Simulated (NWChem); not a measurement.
# C3H6 (propene) at B3LYP/def2-TZVP (density fitting)

We compute the charge distribution of C3H6 (propene). 

The calculation is run with NWChem 7.3.0.

**What was measured.**

NIST CCCBDB quotes, for the gas: dipole moment 0.36 D.

How close the calculation comes is told below.

### Step 1. Starting point

C3H6: 9 atoms, total charge 0, spin state singlet. As SMILES, `C=CC`. Geometry: relaxed at PBE0-D4/def2-TZVP.

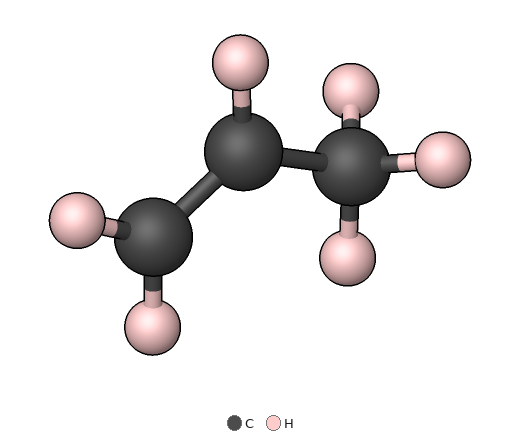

The structure, seen from a chosen angle (carbon dark grey, hydrogen pink).

### Step 2. Energy and one-electron properties at B3LYP/def2-TZVP (density fitting)

struct.nw reads:

```
echo
start struct
title "C3H6 properties"
memory stack 880 mb heap 220 mb global 1100 mb
charge 0
geometry units angstrom noautosym nocenter noautoz
C     -1.129400     0.554100    -0.580200
C      0.157600     0.266300    -0.447400
C      0.744900    -0.543600     0.656400
H     -1.864800     0.202700     0.137400
H     -1.495500     1.149800    -1.408200
H      0.857000     0.641500    -1.192300
H      1.261600    -1.425300     0.264300
H      1.490400     0.033400     1.212800
H     -0.021900    -0.879100     1.357300
end
basis spherical bse
* library def2-TZVP
end
basis "cd basis" spherical
* library "dgauss a2 dft coulomb fitting"
end
dft
xc b3lyp
grid fine
convergence energy 1e-08
maxiter 100
mulliken
noprint "final vectors analysis"
end
property
dipole
quadrupole
mulliken
end
task dft property
```

Run with:

```
$ nwchem struct.nw > struct.out
```

Log:

```text
[...]
          Wavefunction type:  closed shell.
          No. of atoms     :     9
          No. of electrons :    24
[...]
          Charge           :     0
          Spin multiplicity:     1
[...]
          AO basis - number of functions:   129
[...]
              XC Information
              --------------
                         B3LYP Method XC Potential
                     Hartree-Fock (Exact) Exchange  0.200
                        Slater Exchange Functional  0.800 local
                    Becke 1988 Exchange Functional  0.720 non-local
              Lee-Yang-Parr Correlation Functional  0.810
                  VWN I RPA Correlation Functional  0.190 local
[...]
 d= 0,ls=0.0,diis     1   -117.9287905202 -1.89D+02  3.01D-03  3.77D-01     4.0
[...]
 d= 0,ls=0.0,diis     8   -117.9628006636 -2.44D-09  1.03D-06  5.19D-08    25.0
         Total DFT energy =     -117.962800663605
      One electron energy =     -297.461121849939
           Coulomb energy =      127.020387537216
    Exchange-Corr. energy =      -18.520192354839
 Nuclear repulsion energy =       70.998126003957
[...]
      Total Density - Mulliken Population Analysis
     ---------------------------------------------
    Atom       Charge   Shell Charges
 -----------   ------   -------------------------------------------------------
    1 C    6     6.28   0.85  1.12  0.54  0.62  0.13  1.33  1.13  0.49  0.02  0.03  0.01
    2 C    6     6.10   0.85  1.12  0.54  0.62  0.10  1.32  1.13  0.33  0.02  0.07  0.01
    3 C    6     6.31   0.85  1.12  0.52  0.64  0.13  1.36  1.20  0.42  0.02  0.03  0.00
    4 H    1     0.89   0.28  0.49  0.10  0.02
    5 H    1     0.88   0.28  0.49  0.10  0.02
    6 H    1     0.88   0.28  0.48  0.10  0.02
    7 H    1     0.88   0.28  0.48  0.10  0.02
    8 H    1     0.88   0.28  0.48  0.10  0.02
    9 H    1     0.89   0.28  0.49  0.10  0.02
[...]
   Dipole moment        0.4035480043 Debye(s)
             DMX        0.3434119280 DMXEFC        0.0000000000
             DMY       -0.1506426665 DMYEFC        0.0000000000
             DMZ        0.1490839581 DMZEFC        0.0000000000
   -EFC- dipole         0.0000000000 DEBYE(S)
   Total dipole         0.4035480043 DEBYE(S)
[...]
```

Wall time 26 s (1 thread of AMD EPYC 7R43 (Zen 3), shared host); peak memory 0.13 GiB.

Atomic charges (e):

```
atom  Mulliken  Löwdin
  C1    -0.276  -0.230
  C2    -0.102  -0.230
  C3    -0.309  -0.290
  H4    +0.111  +0.120
  H5    +0.117  +0.120
  H6    +0.115  +0.140
  H7    +0.117  +0.130
  H8    +0.117  +0.130
  H9    +0.109  +0.120
```

### Step 3. Summary of results

Level: B3LYP/def2-TZVP (density fitting).

```
     quantity          value
 total energy  -117.96280 Eh
dipole moment         0.40 D
```

Mulliken charges run from -0.31 on C3 to +0.12 on H7. Experiment gives 0.36 D for the dipole moment (NIST CCCBDB), so the computed value is 0.04 D (12 %) too high.
